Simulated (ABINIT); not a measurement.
## Beyond one shot: AgBr (Fm-3m)

How far does self-consistency move the gap of AgBr (Fm-3m)?

Program: ABINIT 10.8.3. Level of theory: LDA and many-body steps on it, plane waves. Results are calculated unless marked as measured.

The database entry behind the starting cell differs from later determinations by our own check (about 0.6 % short of the room-temperature cell), so it need not match the best structure at ambient conditions.

## (1) The structure

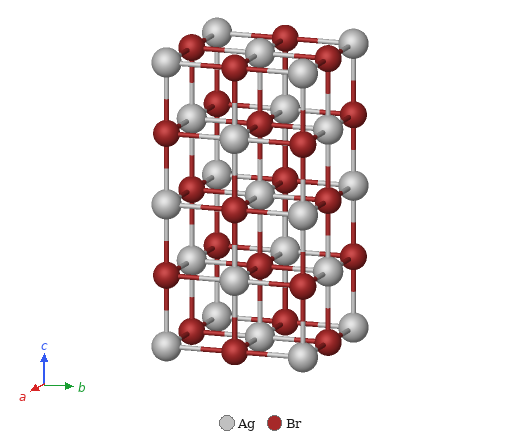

The starting structure, seen slightly off an axis (silver light grey, bromine red). 1×1×2 cells are drawn. This picture shows the conventional cell, with its axes. Some periodic images of atoms are drawn too.

The cell and positions come from the Crystallography Open Database and are kept as given unless a step says otherwise.

## (2) Empty states on the mesh, 4×4×4 mesh, 76 bands

This step: ABINIT 10.8.3; DFT, LDA, plane waves, norm-conserving pseudopotentials.

The sums over transitions need many empty states on a uniform mesh; this step solves for them.

run.abi reads:

```
acell 3*1.0 Angstrom
rprim 
  -0.000000000000 2.870150000000 2.870150000000
  2.870150000000 0.000000000000 2.870150000000
  2.870150000000 2.870150000000 0.000000000000
ntypat 2
znucl 47 35
natom 2
typat 1 2
xred 
  0.000000000000 0.000000000000 0.000000000000
  0.500000000000 0.500000000000 0.500000000000
pp_dirpath "pseudos"
pseudos "Ag.upf, Br.upf"
ecut 39
ngkpt 4 4 4
nshiftk 1
shiftk 0 0 0
kptopt 1
chksymbreak 0
iscf -2
irdden 1
istwfk *1
nband 76
nbdbuf 6
tolwfr 1e-09
nstep 60
prtvol 0
indata_prefix "in"
outdata_prefix "out"
tmpdata_prefix "tmp"
```

Launch:

```console
$ OMP_NUM_THREADS=1 mpirun -n 8 abinit run.abi > log
```

Numbers of over 12 decimals in the logs are rounded to 6 here.

What it wrote:

```text
.Version 10.8.3 of ABINIT. v10.8.2 released Aug 2026.

 Symmetries : space group Fm -3 m (#225); Bravais cF (face-center cubic)
[... echo of the input left out ...]
== DATASET  1 ==================================================================
-   mpi_nproc: 8, omp_nthreads: 1 (-1 if OMP is not activated)

--- !DatasetInfo
iteration_state: {dtset: 1, }
dimensions: {natom: 2, nkpt: 8, mband: 76, nsppol: 1, nspinor: 1, nspden: 1, mpw: 3727, }
cutoff_energies: {ecut:  39.0, pawecutdg:  -1.0, }
[...]
1.86239    1.86239    1.89445    1.89445    1.95575    1.96369    1.96369    1.96369
   2.09307    2.09307    2.09307    2.35026    2.44255    2.44255    2.44255    2.57876
   2.57876    2.65292    2.65292    2.65295
 prteigrs : prtvol=0 or 1, do not print more k-points.

== END DATASET(S) ==============================================================
================================================================================

 -outvars: echo values of variables after computation  --------
            nband          76
             nkpt           8
          spgroup         225
 [... the other variables as echoed above ...]

 Calculation completed.
```

Wall time 12 s (8 MPI ranks of Arm Neoverse V1, shared host); peak memory 0.54 GiB; 90 s of CPU time.

Numbers from this step:

```yaml
gap: 0.3742 eV
k_of_the_valence_top: 0.5, 0, 0
k_of_the_conduction_bottom: 0, 0, 0
least_direct_gap: 2.306 eV
k_points_computed: 8
lowest_point_of_the_top_converged_band_above_the_valence_top: 58.2658 eV
```

On this mesh the gap is 0.374 eV.

The density comes from a self-consistent run that is not shown.

## (3) Screening, 4×4×4 mesh, 70 bands, screening to 130.6 eV

The RPA dielectric matrix is built and inverted for each q.

This step: RPA screening on LDA, plane waves, norm-conserving pseudopotentials.

run.abi, as its differences from that of step 2:

```diff
@@ -20,10 +20,11 @@
 chksymbreak 0
-iscf -2
-irdden 1
 istwfk *1
-nband 76
-nbdbuf 6
-tolwfr 1e-09
-nstep 60
-prtvol 0
+occopt 1
+irdwfk 1
+optdriver 3
+nband 70
+ecuteps 4.8
+inclvkb 2
+awtr 1
+symchi 1
 indata_prefix "in"
```

What it wrote:

```text
.Version 10.8.3 of ABINIT. v10.8.2 released Aug 2026.

 Symmetries : space group Fm -3 m (#225); Bravais cF (face-center cubic)
[... echo of the input left out ...]
== DATASET  1 ==================================================================
-   mpi_nproc: 8, omp_nthreads: 1 (-1 if OMP is not activated)

--- !DatasetInfo
iteration_state: {dtset: 1, }
dimensions: {natom: 2, nkpt: 8, mband: 70, nsppol: 1, nspinor: 1, nspden: 1, mpw: 3727, }
cutoff_energies: {ecut:  39.0, pawecutdg:  -1.0, }
electrons: {nelect:   2.60000000E+01, charge:   0.00000000E+00, occopt:   1.00000000E+00, tsmear:   1.00000000E-02, }

 SCREENING: Calculation of the susceptibility and dielectric matrices

 Based on a program developped by R.W. Godby, V. Olevano, G. Onida, and L. Reining.
 Incorporated in ABINIT by V. Olevano, G.-M. Rignanese, and M. Torrent.
.Using double precision arithmetic ; gwpc =  8

[... cell and pseudopotentials left out ...]
--------------------------------------------------------------------------------

 ==== K-mesh for the wavefunctions ====
 Number of points in the irreducible wedge :     8
[... list of points left out ...]
 Together with 48 symmetry operations and time-reversal symmetry
 yields    64 points in the full Brillouin Zone.

 ==== Q-mesh for the screening function ====
 Number of points in the irreducible wedge :     8
[... list of points left out ...]
 Together with 48 symmetry operations and time-reversal symmetry
 yields    64 points in the full Brillouin Zone.

 setmesh: FFT mesh size selected  =    30x   30x   30
          total number of points  =        27000

 vcoul_init : cutoff-mode = AUXILIARY_FUNCTION
 q-points for optical limit:   1
     1)      0.000010    0.000020    0.000030

- screening: taking advantage of time-reversal symmetry
- Maximum band index for partially occupied states nbvw = 13
- Remaining bands to be divided among processors   nbcw = 57
- Number of bands treated by each node ~7

 Number of electrons calculated from density =   26.0000; Expected =   26.0000
 average of density, n =  0.081477
 r_s =    1.4310
 omega_plasma =   27.5342 [eV]

 calculating chi0 at frequencies [eV] :
  1    0.000000E+00    0.000000E+00
  2    0.000000E+00    2.753418E+01

--------------------------------------------------------------------------------
  q-point number  1        q = ( 0.000000, 0.000000, 0.000000) [r.l.u.]
--------------------------------------------------------------------------------
[... chi0 elements left out ...]
 For q-point:  0.000010 0.000020 0.000030
  dielectric constant =   7.7498
  dielectric constant without local fields =   8.2988

  Average fulfillment of the sum rule on Im[epsilon] for q-point    1 :     53.60  [%]
[... wings left out ...]
  q-point number  2        q = ( 0.250000, 0.000000, 0.000000) [r.l.u.]
--------------------------------------------------------------------------------
[... chi0 elements left out ...]
  Average fulfillment of the sum rule on Im[epsilon] for q-point    2 :     69.54  [%]

 [... 6 further q-points ...]
```

Run time: 13 s. Hardware: 8 MPI ranks; peak memory 1.3 GiB.

This step gave:

```yaml
eps_infinity_with_local_fields_on_this_mesh_along_the_program_s_q_direction: 7.750
the_same_without_local_fields: 8.299
plasma_frequency: 27.53 eV
plane_waves_in_the_screening_matrix: 169
```

Local fields lower ε∞ by 7 %. On a Γ-centred mesh this coarse the value itself is usually too large, while a short band sum pulls it down.

## (4) G0W0

The self-energy is evaluated for the states that the input lists, and the levels follow from it, in one-shot runs by the linearised quasiparticle equation.

This step: G0W0 on LDA, plane waves, norm-conserving pseudopotentials.

run.abi, as its differences from that of step 3:

```diff
@@ -23,8 +23,17 @@
 irdwfk 1
-optdriver 3
+optdriver 4
 nband 70
+gwcalctyp 0
+ecutsigx 39
+symsigma 1
+nkptgw 2
+kptgw 
+  0.5000000000 0.0000000000 0.0000000000
+  0.0000000000 0.0000000000 0.0000000000
+bdgw 
+  12 15
+  11 17
 ecuteps 4.8
-inclvkb 2
-awtr 1
-symchi 1
+irdscr 1
+ppmodel 1
 indata_prefix "in"
```

What it wrote:

```text
.Version 10.8.3 of ABINIT. v10.8.2 released Aug 2026.

 Symmetries : space group Fm -3 m (#225); Bravais cF (face-center cubic)
[... echo of the input left out ...]
== DATASET  1 ==================================================================
-   mpi_nproc: 8, omp_nthreads: 1 (-1 if OMP is not activated)

--- !DatasetInfo
iteration_state: {dtset: 1, }
dimensions: {natom: 2, nkpt: 8, mband: 70, nsppol: 1, nspinor: 1, nspden: 1, mpw: 3727, }
cutoff_energies: {ecut:  39.0, pawecutdg:  -1.0, }
electrons: {nelect:   2.60000000E+01, charge:   0.00000000E+00, occopt:   1.00000000E+00, tsmear:   1.00000000E-02, }

 SIGMA: Calculation of the GW corrections

 Based on a program developped by R.W. Godby, V. Olevano, G. Onida, and L. Reining.
 Incorporated in ABINIT by V. Olevano, G.-M. Rignanese, and M. Torrent.
.Using double precision arithmetic ; gwpc =  8

[... cell and pseudopotentials left out ...]
--------------------------------------------------------------------------------

 ==== K-mesh for the wavefunctions ====
 Number of points in the irreducible wedge :     8
[... list of points left out ...]
 Together with 48 symmetry operations and time-reversal symmetry
 yields    64 points in the full Brillouin Zone.

 ==== Q-mesh for screening function ====
 Number of points in the irreducible wedge :     8
[... list of points left out ...]
 Together with 48 symmetry operations and time-reversal symmetry
 yields    64 points in the full Brillouin Zone.

 vcoul_init : cutoff-mode = AUXILIARY_FUNCTION
 q-points for optical limit:   1
     1)      0.000010    0.000020    0.000030
 setmesh: FFT mesh size selected  =    45x   45x   45
          total number of points  =        91125

 Number of electrons calculated from density =   26.0000; Expected =   26.0000
 average of density, n =  0.081477
 r_s =    1.4310
 omega_plasma =   27.5342 [eV]

 === KS Band Gaps ===
  >>>> For spin  1
   Minimum direct gap =   2.3059 [eV], located at k-point      :   0.0000  0.0000  0.0000
   Fundamental gap    =   0.3744 [eV], Top of valence bands at :   0.5000  0.0000  0.0000
                                       Bottom of conduction at :   0.0000  0.0000  0.0000
 SIGMA fundamental parameters:
 PLASMON POLE MODEL  1
 number of plane-waves for SigmaX                 3719
 number of plane-waves for SigmaC and W            169
 number of plane-waves for wavefunctions          3719
 number of bands                                    70
 number of independent spin polarizations            1
 number of spinorial components                      1
 number of k-points in IBZ                           8
 number of q-points in IBZ                           8
 number of symmetry operations                      48
 number of k-points in BZ                           64
 number of q-points in BZ                           64
 number of frequencies for dSigma/dE                 9
 frequency step for dSigma/dE [eV]                0.25
 number of omega for Sigma on real axis              0
 max omega for Sigma on real axis  [eV]           0.00
 zcut for avoiding poles [eV]                     0.10

 EPSILON^-1 parameters (SCR file):
 dimension of the eps^-1 matrix on file            169
 dimension of the eps^-1 matrix used               169
 number of plane-waves for wavefunctions          3719
 number of bands                                    70
 number of q-points in IBZ                           8
 number of frequencies                               2
 number of real frequencies                          1
 number of imag frequencies                          1

 matrix elements of self-energy operator (all in [eV])

 Perturbative Calculation

--- !SelfEnergy_ee
iteration_state: {dtset: 1, }
kpoint     : [   0.500,    0.000,    0.000, ]
spin       : 1
KS_gap     :    3.498
QP_gap     :    4.599
Delta_QP_KS:    1.101
data: !SigmaeeData |
     Band     E0 <VxcDFT>   SigX SigC(E0)      Z dSigC/dE  Sig(E)    E-E0       E
       12   4.680 -19.533 -23.873   3.680   0.796  -0.257 -20.058  -0.525   4.155
       13   4.680 -19.533 -23.873   3.680   0.796  -0.257 -20.058  -0.525   4.155
       14   8.177  -9.321  -4.844  -3.782   0.830  -0.205  -8.745   0.576   8.753
       15  11.049 -13.643  -7.409  -4.800   0.797  -0.255 -12.501   1.142  12.191

--- !SelfEnergy_ee
iteration_state: {dtset: 1, }
kpoint     : [   0.000,    0.000,    0.000, ]
spin       : 1
KS_gap     :    2.306
QP_gap     :    3.686
Delta_QP_KS:    1.381
data: !SigmaeeData |
     Band     E0 <VxcDFT>   SigX SigC(E0)      Z dSigC/dE  Sig(E)    E-E0       E
       11   2.748 -13.138 -16.629   2.696   0.794  -0.259 -13.770  -0.632   2.116
       12   2.748 -13.138 -16.629   2.696   0.794  -0.259 -13.770  -0.632   2.116
       13   2.748 -13.138 -16.629   2.696   0.794  -0.259 -13.770  -0.632   2.116
       14   5.054 -11.110  -6.661  -3.540   0.824  -0.214 -10.361   0.748   5.803
       15  14.535 -11.722  -6.604  -4.203   0.813  -0.229 -10.978   0.744  15.279
       16  14.535 -11.722  -6.604  -4.203   0.813  -0.229 -10.978   0.744  15.279
       17  14.535 -11.722  -6.604  -4.203   0.813  -0.229 -10.978   0.744  15.279

== END DATASET(S) ==============================================================
================================================================================

 -outvars: echo values of variables after computation  --------
           etotal      0.0000000000E+00
            nband          70
             nkpt           8
          spgroup         225
 [... the other variables as echoed above ...]

 Calculation completed.
```

Elapsed: 4.8 s, on 8 MPI ranks; peak memory 1.3 GiB; 37 s of CPU time.

This step gave:

```
G0W0 gap on the points computed              : 1.648 eV
starting gap on the mesh                     : 0.3742 eV
k of the valence top                         : 0.5, 0, 0
k of the conduction bottom                   : 0, 0, 0
Z at the valence top                         : 0.796
Z at the conduction bottom                   : 0.824
least direct G0W0 gap on the computed points : 3.687 eV
```

The gap on the mesh goes from 0.37 eV to 1.65 eV, a correction of +1.27 eV.

## (5) evGW0, cycle 1

This step: evGW0 on LDA, plane waves, norm-conserving pseudopotentials.

run.abi, as its differences from that of step 4:

```diff
@@ -25,12 +25,24 @@
 nband 70
-gwcalctyp 0
+gwcalctyp 10
 ecutsigx 39
 symsigma 1
-nkptgw 2
+nkptgw 8
 kptgw 
+  0.0000000000 0.0000000000 0.0000000000
+  0.2500000000 0.0000000000 0.0000000000
   0.5000000000 0.0000000000 0.0000000000
-  0.0000000000 0.0000000000 0.0000000000
+  0.2500000000 0.2500000000 0.0000000000
+  0.5000000000 0.2500000000 0.0000000000
+  -0.2500000000 0.2500000000 0.0000000000
+  0.5000000000 0.5000000000 0.0000000000
+  -0.2500000000 0.5000000000 0.2500000000
 bdgw 
-  12 15
-  11 17
+  6 21
+  6 21
+  6 21
+  6 21
+  6 21
+  6 21
+  6 21
+  6 21
 ecuteps 4.8
```

What it wrote:

```text
.Version 10.8.3 of ABINIT. v10.8.2 released Aug 2026.

 Symmetries : space group Fm -3 m (#225); Bravais cF (face-center cubic)
[... echo of the input left out ...]
== DATASET  1 ==================================================================
-   mpi_nproc: 8, omp_nthreads: 1 (-1 if OMP is not activated)

--- !DatasetInfo
iteration_state: {dtset: 1, }
dimensions: {natom: 2, nkpt: 8, mband: 70, nsppol: 1, nspinor: 1, nspden: 1, mpw: 3727, }
cutoff_energies: {ecut:  39.0, pawecutdg:  -1.0, }
electrons: {nelect:   2.60000000E+01, charge:   0.00000000E+00, occopt:   1.00000000E+00, tsmear:   1.00000000E-02, }

 SIGMA: Calculation of the GW corrections

 Based on a program developped by R.W. Godby, V. Olevano, G. Onida, and L. Reining.
 Incorporated in ABINIT by V. Olevano, G.-M. Rignanese, and M. Torrent.
.Using double precision arithmetic ; gwpc =  8

[... cell and pseudopotentials left out ...]
--------------------------------------------------------------------------------

 ==== K-mesh for the wavefunctions ====
 Number of points in the irreducible wedge :     8
[... list of points left out ...]
 Together with 48 symmetry operations and time-reversal symmetry
 yields    64 points in the full Brillouin Zone.

 ==== Q-mesh for screening function ====
 Number of points in the irreducible wedge :     8
[... list of points left out ...]
 Together with 48 symmetry operations and time-reversal symmetry
 yields    64 points in the full Brillouin Zone.

 vcoul_init : cutoff-mode = AUXILIARY_FUNCTION
 q-points for optical limit:   1
     1)      0.000010    0.000020    0.000030
 setmesh: FFT mesh size selected  =    45x   45x   45
          total number of points  =        91125

 Number of electrons calculated from density =   26.0000; Expected =   26.0000
[...]
spin       : 1
KS_gap     :    3.684
QP_gap     :    5.305
Delta_QP_KS:    1.621
data: !SigmaeeData |
     Band     E_DFT   <VxcDFT>   E(N-1)  <Hhartree>   SigX  SigC[E(N-1)]    Z     dSigC/dE  Sig[E(N)]  DeltaE  E(N)_pert E(N)_diago
[...]
--- !SelfEnergy_ee
iteration_state: {dtset: 1, }
kpoint     : [  -0.250,    0.500,    0.250, ]
spin       : 1
KS_gap     :    5.198
QP_gap     :    6.610
Delta_QP_KS:    1.412
data: !SigmaeeData |
     Band     E_DFT   <VxcDFT>   E(N-1)  <Hhartree>   SigX  SigC[E(N-1)]    Z     dSigC/dE  Sig[E(N)]  DeltaE  E(N)_pert E(N)_diago
[...]
20    19.613   -10.673    19.613    30.286    -4.430    -5.236     0.791    -0.265    -9.877     0.796    20.409    20.619
       21    20.484   -12.458    20.484    32.943    -6.054    -5.330     0.773    -0.294   -11.628     0.831    21.315    21.559

 New Fermi energy :        1.834343E-01 Ha ,    4.991501E+00 eV

 === QP Band Gaps ===
  >>>> For spin  1
   Minimum direct gap =   4.0104 [eV], located at k-point      :   0.0000  0.0000  0.0000
   Fundamental gap    =   1.9430 [eV], Top of valence bands at :   0.5000  0.0000  0.0000
                                       Bottom of conduction at :   0.0000  0.0000  0.0000

 writing QP data on file : out_QPS

 Convergence of QP corrections
 >>>>> For spin  1 <<<<<
.  kptgw no:  1; Maximum DeltaE = (   0.744   0.001) for band index: 15
.  kptgw no:  2; Maximum DeltaE = (  -0.668  -0.000) for band index: 11
.  kptgw no:  3; Maximum DeltaE = (  -0.758   0.000) for band index: 10
[...]
.  kptgw no:  7; Maximum DeltaE = (   0.748   0.002) for band index: 16
.  kptgw no:  8; Maximum DeltaE = (  -0.752   0.000) for band index:  9

== END DATASET(S) ==============================================================
================================================================================

 -outvars: echo values of variables after computation  --------
           etotal      0.0000000000E+00
            nband          70
             nkpt           8
          spgroup         225
 [... the other variables as echoed above ...]

 Calculation completed.
```

Wall time 48 s (8 MPI ranks); peak memory 2.9 GiB; 6.4 min of CPU time.

Numbers from this step:

* quasiparticle gap on the mesh: 1.943 eV
* gap of the density functional on the mesh: 0.3742 eV
* k of the valence top: 0.5, 0, 0
* k of the conduction bottom: 0, 0, 0
* Z at the valence top: 0.796
* Z at the conduction bottom: 0.824
* least direct quasiparticle gap on the computed points: 4.01 eV

Against G0W0 in ABINIT (4×4×4 mesh, 70 bands, screening to 130.6 eV, Godby-Needs plasmon pole), the gap moves by +0.295 eV. This first cycle still uses the starting levels; it takes the full correction, at all points of the mesh, and its linearised value is 1.648 eV.

## (6) evGW0, cycle 2

The corrected levels of the last cycle go back in.

run.abi, as its differences from that of step 5:

```diff
@@ -50,2 +50,3 @@
 ppmodel 1
+irdqps 1
 indata_prefix "in"
```

What it wrote:

```text
.Version 10.8.3 of ABINIT. v10.8.2 released Aug 2026.

 Symmetries : space group Fm -3 m (#225); Bravais cF (face-center cubic)
[... echo of the input left out ...]
== DATASET  1 ==================================================================
-   mpi_nproc: 8, omp_nthreads: 1 (-1 if OMP is not activated)

--- !DatasetInfo
iteration_state: {dtset: 1, }
dimensions: {natom: 2, nkpt: 8, mband: 70, nsppol: 1, nspinor: 1, nspden: 1, mpw: 3727, }
cutoff_energies: {ecut:  39.0, pawecutdg:  -1.0, }
[...]
.  kptgw no:  3; Maximum DeltaE = (   0.025   0.000) for band index: 12
[...]
.  kptgw no:  7; Maximum DeltaE = (  -0.053   0.002) for band index: 16
.  kptgw no:  8; Maximum DeltaE = (  -0.040  -0.000) for band index: 16

== END DATASET(S) ==============================================================
================================================================================

 -outvars: echo values of variables after computation  --------
           etotal      0.0000000000E+00
            nband          70
             nkpt           8
          spgroup         225
 [... the other variables as echoed above ...]

 Calculation completed.
```

It took 50 s on 8 MPI ranks; peak memory 2.9 GiB; 6.5 min of CPU time.

Numbers from this step:

- quasiparticle gap on the mesh: 1.837 eV
- gap of the density functional on the mesh: 0.3742 eV
- k of the valence top: 0.5, 0, 0
- k of the conduction bottom: 0, 0, 0
- least direct quasiparticle gap on the computed points: 3.865 eV

Against the cycle before, the gap moves by −0.106 eV.

(Continued in part 2 of 3.)

[Paths, hosts, dates, memory and timing lines, banners, echoed tables and standing remarks are left out of the program output.]

[Logs are printed without paths, hosts, clocks, repeated set-up lines and the standing remarks that a program may print on its own settings, such as how far it seeks lower states.]

[Runs of the session that timed out or met a known fault of the program may be left out.]

[Hosts, paths, dates, database ids (printed as entryN), source tags and the programs' standing remarks are cut or masked in the printed files.]

[G0W0 gaps are taken among the corrected bands and points alone; a level outside them can change the order at an edge.]

[Where the unnamed code stands beside ABINIT at settings called matched, ABINIT's density can come from a denser mesh and the files from another edition; pairs whose starting gaps differed by over 0.03 eV were left out, so agreement reads better than it is.]
